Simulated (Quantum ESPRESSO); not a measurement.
# How the atoms of Ca₃PN vibrate

Ca₃PN (space group Pm3̄m, No. 221), a = 4.605 Å. Drawn are two of the zone-centre modes. The arrows give direction and relative size of each atom's displacement. Modes computed with LDA in Quantum ESPRESSO (a plane-wave cutoff of 980 eV and 6 × 6 × 6 k-points), at the computed lattice constants.

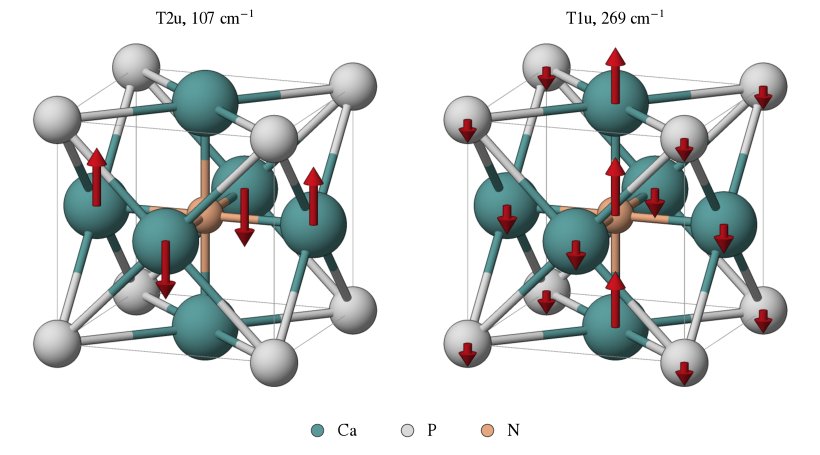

The T2u mode at 107 cm⁻¹ is threefold, so the motion can also point elsewhere; in it the P atom and the N atom stay at rest and the Ca atoms move. It absorbs no infrared light. The T1u mode at 269 cm⁻¹ is threefold, so the motion can also point elsewhere; in it Ca has 75 % of the kinetic energy. For polar vibrations these are the transverse frequencies; the longitudinal partner, which the crystal's own electric field lifts, lies higher.

Wall times in the study that this comes from, which may hold more runs than are used here (LDA, Ca3PN, 5 atoms, k-mesh 6×6×6, cutoff 72 Ry), on shared hosts:

| program | run | hardware | wall time |
| --- | --- | --- | --- |
| Quantum ESPRESSO's pw.x | SCF | 8 MPI ranks of Arm Neoverse V2 | 13 s |
| Quantum ESPRESSO's ph.x | phonons by linear response | 8 MPI ranks of Arm Neoverse V2 | 17 min |
| Quantum ESPRESSO's dynmat.x | zone-centre modes, IR and Raman | 1 thread of Arm Neoverse V2 | 0.47 s |

Each time is that of one step. Some steps read the files of earlier runs, which need not all be listed here.

[This study's Quantum ESPRESSO runs used a patched development version (8.0dev).]
